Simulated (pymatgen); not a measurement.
# BaPb₃ in two crystal structures

BaPb₃ is shown here in two structures: cubic Pm3̄m with a = 5.124 Å, and trigonal R3̄m with a = 7.422 Å and c = 26.113 Å; both cells were computed by DFT. Both are simulations from the crystal structure: Cr Kα radiation (2.2910 Å), from 10° to 70°, kinematic theory, a B factor of 0.3 Å². Lines under 2 % of the strongest are left out.

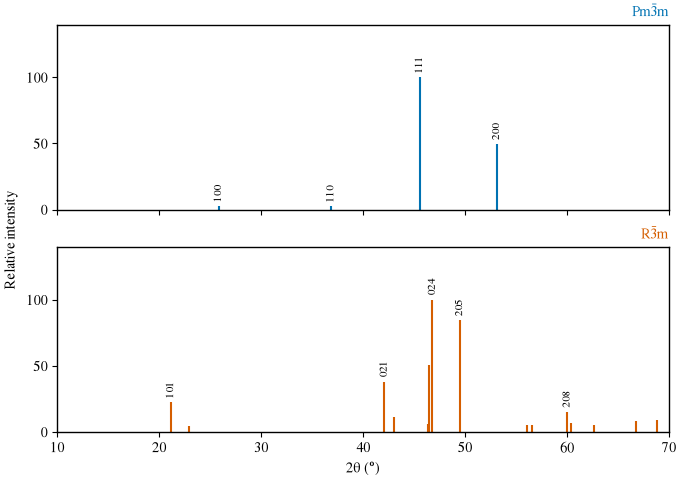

A line at 45.56° (100 %) points to Pm3̄m: R3̄m has none within 0.6° of it. A line at 46.82° (100 %) points to R3̄m: Pm3̄m has none within 0.6° of it. The Pm3̄m form takes 33.6 Å³ an atom, the R3̄m form 34.6 Å³. The simulation doesn't tell which of the two is stable.

Measured cost of the runs behind these results (pymatgen, X-ray powder pattern, BaPb3): 2 runs, 1.5 s each, on 1 thread of Arm Neoverse V1, shared host.
